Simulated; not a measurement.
# Phonons of In₂Au

In₂Au (space group Fm3̄m, No. 225); a = 6.538 Å. The phonons were computed with PBEsol from force constants that density-functional perturbation theory gave on 4 × 4 × 4 wavevectors, at the computed lattice constants.

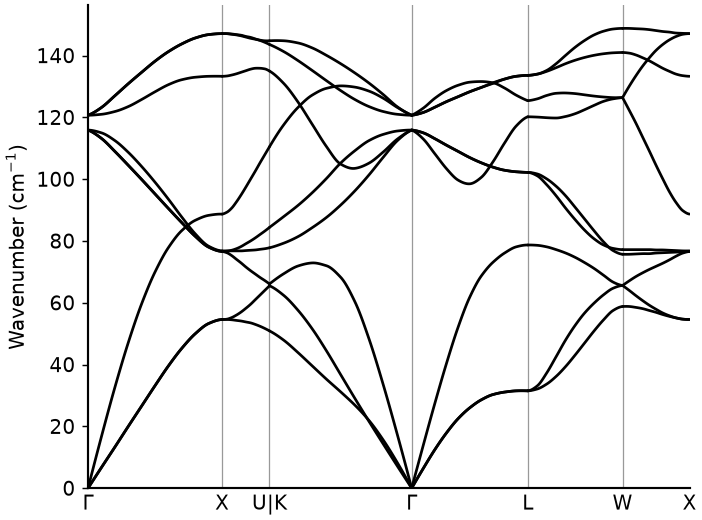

With three atoms in the primitive cell there are nine branches, three of them acoustic. The top of the dispersion is 149 cm⁻¹, reached at W. The slopes of the acoustic branches next to Γ give speeds of sound towards X of 1.3 km/s for the two transverse waves and 3.3 km/s for the longitudinal one.

```
point                                frequencies (cm⁻¹)
    Γ                      0.0 (3×), 116 (3×), 121 (3×)
    X         54.6 (2×), 76.6 (3×), 88.7, 133, 147 (2×)
 U, K  50.9, 65.5, 66.1, 77.8, 84.4, 110, 135, 144, 145
    L     31.5 (2×), 78.7, 102 (2×), 120, 125, 134 (2×)
    W   58.8, 65.6 (2×), 75.7, 77.2, 126 (2×), 141, 149
```

Measured cost: 12 min on 4 threads of Arm Neoverse V2, shared host (DFPT phonons, PBEsol, In2Au, 3 atoms, k-mesh 12×12×12, cutoff 420 eV, q-mesh 4×4×4).
